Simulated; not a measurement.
**AlClH5NSi: single points with varied inputs**

How do the results and run time of AlClH5NSi respond when the settings are drawn wide?

The runs use an electronic-structure code, Gaussian basis; the settings change from run to run.

## Step 1: The molecule

An earlier PBE0-D4 in a triple-zeta def2 set relaxation fixed the geometry.

SMILES `[AlH2][NH][SiH2]Cl`, 9 atoms, charge 0, spin multiplicity 1.

Atoms are counted from 1 here; the program's logs count them from 0.

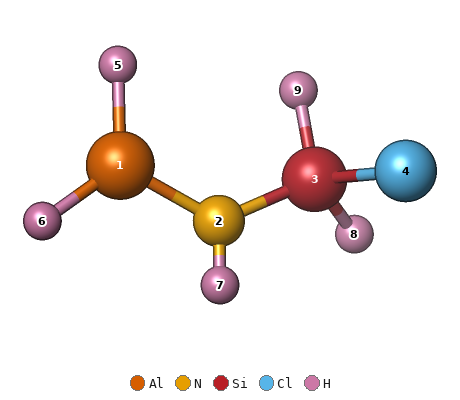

The geometry (aluminium orange, nitrogen amber, silicon red, chlorine blue, hydrogen pink); atoms are numbered from 1 in the order of the file.

## Step 2: PBEsol/x2c-TZVPPall

Options: a point charge of -1.00 e beside it, relativity set to none.

The input, in.yaml:

```yaml
crystal:
  periodic: [false, false, false]
  atoms:
    - {symbol: Al, position_ang: [-0.281933, 1.778152, -0.082868]}
    - {symbol: N, position_ang: [-0.066043, 0.150049, 0.627803]}
    - {symbol: Si, position_ang: [0.099425, -1.348968, -0.174921]}
    - {symbol: Cl, position_ang: [2.053614, -2.019599, -0.192720]}
    - {symbol: H, position_ang: [-0.395095, 1.876354, -1.654357]}
    - {symbol: H, position_ang: [-0.363126, 3.000388, 0.916600]}
    - {symbol: H, position_ang: [0.026738, 0.104109, 1.635199]}
    - {symbol: H, position_ang: [-0.673921, -2.421825, 0.492035]}
    - {symbol: H, position_ang: [-0.311058, -1.164861, -1.583970]}
basis:
  gaussian: {orbitals: x2c-TZVPPall, point_charges: [{charge: -1.00, position_ang: [6.555, -0.273, 0.215]}]}
hamiltonian: {xc: {name: PBEsol}, pseudopotentials: {relativity: none}}
output: {forces: true}
```

Run with:

```sh
$ dft run in.yaml --threads 2 --pin off --events-out ev --progress --plain --max-ram 4352MiB
```

Output:

```text
Functional definition: PBEsol
  name "PBEsol"
  cite "Perdew et al., Phys. Rev. Lett. 100, 136406 (2008) doi:10.1103/PhysRevLett.100.136406"
  cite "Perdew, Burke & Ernzerhof, Phys. Rev. Lett. 77, 3865 (1996) doi:10.1103/PhysRevLett.77.3865"
  parent pbesol
  exchange = pbesol_x
  correlation = pbesol_c
1316 factors; their error is unknown
mean field evaluation 1: about -28483.0229 eV, gradient 7.6e1 eV
mean field evaluation 2: about -28422.3923 eV, gradient 1.5e2 eV
mean field evaluation 4: about -28494.2833 eV, gradient 1.0e1 eV
mean field evaluation 8: about -28494.5143 eV, gradient 7.4e-2 eV
mean field evaluation 16: about -28494.4939 eV, gradient 1.2e-4 eV
mean field -28494.49390159 eV, -1047.1533366217 hartree, gradient 1.9e-5 eV, S^2 0.000000; 0 other end points of the search recorded, 0 dependent functions left out
the calculation of the forces begins
reference -28494.49395002 eV, -1047.1533384015 hartree; 28, 28 occupied and 199, 199 virtual orbitals, 1316 factors
WARN: the results are in doubt because the basis set is contracted for relativity, which is off
Total energy: -28494.49395002 eV, -1047.1533384015 hartree
Atom 0 at    -0.281933     1.778152    -0.082868 Å, force     0.214460    -0.135315     0.004162 eV/Å
Atom 1 at    -0.066043     0.150049     0.627803 Å, force    -0.283185     0.249026    -0.228140 eV/Å
Atom 2 at     0.099425    -1.348968    -0.174921 Å, force     0.731703    -0.257742    -0.063095 eV/Å
Atom 3 at     2.053614    -2.019599    -0.192720 Å, force    -0.232634     0.064622     0.003732 eV/Å
Atom 4 at    -0.395095     1.876354    -1.654357 Å, force    -0.071446     0.022282    -0.174365 eV/Å
Atom 5 at    -0.363126     3.000388     0.916600 Å, force    -0.064864     0.147674     0.114871 eV/Å
Atom 6 at     0.026738     0.104109     1.635199 Å, force     0.106237    -0.018519     0.441729 eV/Å
Atom 7 at    -0.673921    -2.421825     0.492035 Å, force    -0.229968    -0.155684     0.118526 eV/Å
Atom 8 at    -0.311058    -1.164861    -1.583970 Å, force    -0.161438     0.068119    -0.225048 eV/Å
Dipole moment:     0.020023     0.148413     0.212645 e Å
In doubt: the basis set is contracted for relativity, which is off
```

It took 3 s on 2 threads of Arm Neoverse V2, shared host.

Largest force 0.778 eV/Å, dipole 1.25 D. The log holds a warning on this run.

## Step 3: B2PLYP/cc-pVTZ-DK

Edit in.yaml of step 2 so:

```diff
@@ -13,4 +13,4 @@
 basis:
-  gaussian: {orbitals: x2c-TZVPPall, point_charges: [{charge: -1.00, position_ang: [6.555, -0.273, 0.215]}]}
-hamiltonian: {xc: {name: PBEsol}, pseudopotentials: {relativity: none}}
+  gaussian: {orbitals: cc-pVTZ-DK}
+hamiltonian: {xc: {name: B2PLYP}}
 output: {forces: true}
```

The command is unchanged.

Output:

```text
Functional definition: B2PLYP
  name "B2PLYP"
  cite "Grimme, J. Chem. Phys. 124, 034108 (2006) doi:10.1063/1.2148954"
  cite "Becke, Phys. Rev. A 38, 3098 (1988) doi:10.1103/PhysRevA.38.3098"
  cite "Lee, Yang & Parr, Phys. Rev. B 37, 785 (1988) doi:10.1103/PhysRevB.37.785"
  parameter a = 0.53
  parameter c = 0.27
  exchange = (1 - a)*b88_x + a*exact_x
  correlation = (1 - c)*lyp_c + c*(mp2_os + mp2_ss)
1175 factors; integrals over basis functions are off by at most 1.9e-3 eV
mean field evaluation 1: about -28619.2034 eV, gradient 5.2e1 eV
mean field evaluation 2: about -28619.3266 eV, gradient 5.2e1 eV
mean field evaluation 4: about -28624.3005 eV, gradient 5.3e0 eV
mean field evaluation 8: about -28624.3729 eV, gradient 2.1e-1 eV
mean field evaluation 16: about -28624.3730 eV, gradient 4.7e-5 eV
mean field -28624.37299602 eV, -1051.9263053070 hartree, gradient 7.9e-6 eV, S^2 0.000000; 0 other end points of the search recorded, 0 dependent functions left out
16 core orbitals not correlated: weight in the atoms' cores, before any rotation towards them, 1.000 or more for the frozen orbitals, at most 0.000 for the correlated occupied ones
reference -28624.37319280 eV, -1051.9263125383 hartree; 12, 12 occupied and 174, 174 virtual orbitals, 1175 factors
second order -20.02408490 eV of doubles, -0.00000000 eV of singles
the calculation of the forces begins
Total energy: -28629.77969572 eV, -1052.1249978561 hartree
Relativity: scalar
Atom 0 at    -0.281933     1.778152    -0.082868 Å, force    -0.043069     0.289633    -0.078699 eV/Å
Atom 1 at    -0.066043     0.150049     0.627803 Å, force    -0.004785     0.070611     0.181331 eV/Å
Atom 2 at     0.099425    -1.348968    -0.174921 Å, force    -0.316211    -0.251072    -0.163883 eV/Å
Atom 3 at     2.053614    -2.019599    -0.192720 Å, force     0.275143    -0.101575    -0.003983 eV/Å
Atom 4 at    -0.395095     1.876354    -1.654357 Å, force     0.006947     0.003307     0.093982 eV/Å
Atom 5 at    -0.363126     3.000388     0.916600 Å, force     0.003949    -0.063636    -0.066696 eV/Å
Atom 6 at     0.026738     0.104109     1.635199 Å, force    -0.002034     0.000534    -0.018324 eV/Å
Atom 7 at    -0.673921    -2.421825     0.492035 Å, force     0.053049     0.075478    -0.055490 eV/Å
Atom 8 at    -0.311058    -1.164861    -1.583970 Å, force     0.027012    -0.023279     0.111762 eV/Å
Dipole moment:    -0.268806     0.197491     0.198747 e Å
```

Run time: 15 s. Hardware: 2 threads of Arm Neoverse V2, shared host; peak memory 0.63 GiB.

Largest force 0.436 eV/Å, dipole 1.86 D.

## Step 4: B97M-V/def2-mTZVPP

Set apart from the defaults: unrestricted orbitals, a grid of angular degree 47.

Edit in.yaml of step 3 so:

```diff
@@ -13,4 +13,5 @@
 basis:
-  gaussian: {orbitals: cc-pVTZ-DK}
-hamiltonian: {xc: {name: B2PLYP}}
+  gaussian: {orbitals: def2-mTZVPP, final_grid: {core_spheres: 20, valence_spheres: 16, degree: 47}}
+magnetization: {spin_polarized: true, initial_magnetization: 0}
+hamiltonian: {xc: {name: B97M-V}}
 output: {forces: true}
```

Launched as before.

Output:

```text
Functional definition: B97M-V
  name "B97M-V"
  cite "Mardirossian & Head-Gordon, J. Chem. Phys. 142, 074111 (2015) doi:10.1063/1.4907719"
  cite "Becke, J. Chem. Phys. 107, 8554 (1997) doi:10.1063/1.475007"
  cite "Vydrov & Van Voorhis, J. Chem. Phys. 133, 244103 (2010) doi:10.1063/1.3521275"
  # Of w^i u^j: cxij and so on, Table III.
  parameter cx00 = 1.000
  parameter cx01 = 1.308
  parameter cx02 = 1.901
  parameter cx10 = 0.416
  parameter cx11 = 3.070
  parameter css00 = 1.000
  parameter css02 = -1.855
  parameter css10 = -5.668
  parameter css32 = -20.497
  parameter css42 = -20.364
  parameter cos00 = 1.000
  parameter cos01 = 1.573
  parameter cos03 = -6.298
  parameter cos10 = 2.535
  parameter cos32 = -6.427
  parameter b = 6.0
  parameter c = 0.01
  gx(w, u) = cx00 + cx01*u + cx02*u^2 + (cx10 + cx11*u)*w
  gss(w, u) = css00 + css02*u^2 + css10*w + (css32*w^3 + css42*w^4)*u^2
  gos(w, u) = cos00 + cos01*u + cos03*u^3 + cos10*w + cos32*w^3*u^2
  exchange = spin_sum(e_x_unif_s*gx(b97_w, b97_u_x))
  correlation = spin_sum(e_c_pw_mod_same_spin*gss(b97_w, b97_u_same))
      + integral(e_c_pw_mod_opposite_spin*gos(b97_w_opposite, b97_u_opposite)) + vv10(b, c)
1181 factors; their error is unknown
mean field evaluation 1: about -28557.0890 eV, gradient 4.7e1 eV
mean field evaluation 2: about -28519.3376 eV, gradient 8.6e1 eV
mean field evaluation 4: about -28565.5232 eV, gradient 5.3e0 eV
mean field evaluation 8: about -28565.6401 eV, gradient 1.2e-1 eV
mean field evaluation 16: about -28565.6402 eV, gradient 1.2e-5 eV
mean field -28565.64016417 eV, -1049.7679135470 hartree, gradient 1.2e-5 eV, S^2 0.000000; 0 other end points of the search recorded, 0 dependent functions left out
the calculation of the forces begins
reference -28565.64023782 eV, -1049.7679162534 hartree; 28, 28 occupied and 97, 97 virtual orbitals, 1181 factors
Total energy: -28565.64023782 eV, -1049.7679162534 hartree
Atom 0 at    -0.281933     1.778152    -0.082868 Å, force    -0.013444     0.098531    -0.016118 eV/Å
Atom 1 at    -0.066043     0.150049     0.627803 Å, force    -0.001266     0.052252     0.044810 eV/Å
Atom 2 at     0.099425    -1.348968    -0.174921 Å, force    -0.196662    -0.024320    -0.024657 eV/Å
Atom 3 at     2.053614    -2.019599    -0.192720 Å, force     0.148867    -0.050358    -0.000504 eV/Å
Atom 4 at    -0.395095     1.876354    -1.654357 Å, force     0.011563    -0.021765     0.137731 eV/Å
Atom 5 at    -0.363126     3.000388     0.916600 Å, force     0.006348    -0.106104    -0.076884 eV/Å
Atom 6 at     0.026738     0.104109     1.635199 Å, force    -0.009410    -0.000786    -0.121682 eV/Å
Atom 7 at    -0.673921    -2.421825     0.492035 Å, force     0.036366     0.060657    -0.046207 eV/Å
Atom 8 at    -0.311058    -1.164861    -1.583970 Å, force     0.017638    -0.008107     0.103511 eV/Å
Dipole moment:    -0.246626     0.196051     0.212047 e Å
```

Wall time 8.5 s (2 threads of Arm Neoverse V2, shared host).

Largest force 0.200 eV/Å, dipole 1.82 D, ⟨S²⟩ 0.000.

## Step 5: PBE0-DH/x2c-TZVPPall

Options: high accuracy.

Edit in.yaml of step 4 so:

```diff
@@ -13,5 +13,5 @@
 basis:
-  gaussian: {orbitals: def2-mTZVPP, final_grid: {core_spheres: 20, valence_spheres: 16, degree: 47}}
-magnetization: {spin_polarized: true, initial_magnetization: 0}
-hamiltonian: {xc: {name: B97M-V}}
+  gaussian: {orbitals: x2c-TZVPPall}
+hamiltonian: {xc: {name: PBE0-DH}}
+accuracy: high
 output: {forces: true}
```

Launched as before.

Output:

```text
Functional definition: PBE0-DH
  name "PBE0-DH"
  cite "Brémond & Adamo, J. Chem. Phys. 135, 024106 (2011) doi:10.1063/1.3604569"
  cite "Perdew, Burke & Ernzerhof, Phys. Rev. Lett. 77, 3865 (1996) doi:10.1103/PhysRevLett.77.3865"
  parameter a = 1/2
  parameter c = 1/8
  exchange = (1 - a)*pbe_x + a*exact_x
  correlation = (1 - c)*pbe_c + c*(mp2_os + mp2_ss)
3845 factors; integrals over basis functions are off by at most 3.7e-8 eV
mean field evaluation 1: about -28619.1076 eV, gradient 5.2e1 eV
mean field evaluation 2: about -28619.2274 eV, gradient 5.2e1 eV
mean field evaluation 4: about -28624.1958 eV, gradient 5.3e0 eV
mean field evaluation 8: about -28624.2654 eV, gradient 2.5e-1 eV
mean field evaluation 16: about -28624.2656 eV, gradient 6.8e-5 eV
mean field -28624.26560553 eV, -1051.9223587792 hartree, gradient 5.0e-8 eV, S^2 0.000000; 0 other end points of the search recorded, 0 dependent functions left out
16 core orbitals not correlated: weight in the atoms' cores, before any rotation towards them, 1.000 or more for the frozen orbitals, at most 0.000 for the correlated occupied ones
reference -28624.26560775 eV, -1051.9223588608 hartree; 12, 12 occupied and 199, 199 virtual orbitals, 3845 factors
second order -20.27825334 eV of doubles, -0.00000000 eV of singles
the calculation of the forces begins
Total energy: -28626.80038942 eV, -1052.0155103689 hartree
Relativity: scalar
Atom 0 at    -0.281933     1.778152    -0.082868 Å, force     0.001999    -0.043459     0.028376 eV/Å
Atom 1 at    -0.066043     0.150049     0.627803 Å, force     0.017955    -0.041771     0.043708 eV/Å
Atom 2 at     0.099425    -1.348968    -0.174921 Å, force     0.007919     0.041152     0.035544 eV/Å
Atom 3 at     2.053614    -2.019599    -0.192720 Å, force    -0.132474     0.040335    -0.000196 eV/Å
Atom 4 at    -0.395095     1.876354    -1.654357 Å, force     0.006622    -0.000197     0.094928 eV/Å
Atom 5 at    -0.363126     3.000388     0.916600 Å, force     0.004546    -0.070731    -0.067209 eV/Å
Atom 6 at     0.026738     0.104109     1.635199 Å, force    -0.015636     0.000625    -0.194540 eV/Å
Atom 7 at    -0.673921    -2.421825     0.492035 Å, force     0.071137     0.092610    -0.061577 eV/Å
Atom 8 at    -0.311058    -1.164861    -1.583970 Å, force     0.037933    -0.018565     0.120967 eV/Å
Dipole moment:    -0.266959     0.207401     0.197487 e Å
```

It took 60 s on 2 threads of Arm Neoverse V2, shared host; peak memory 1.4 GiB.

Largest force 0.195 eV/Å, dipole 1.88 D.

(Part 1 of 2 ends here.)
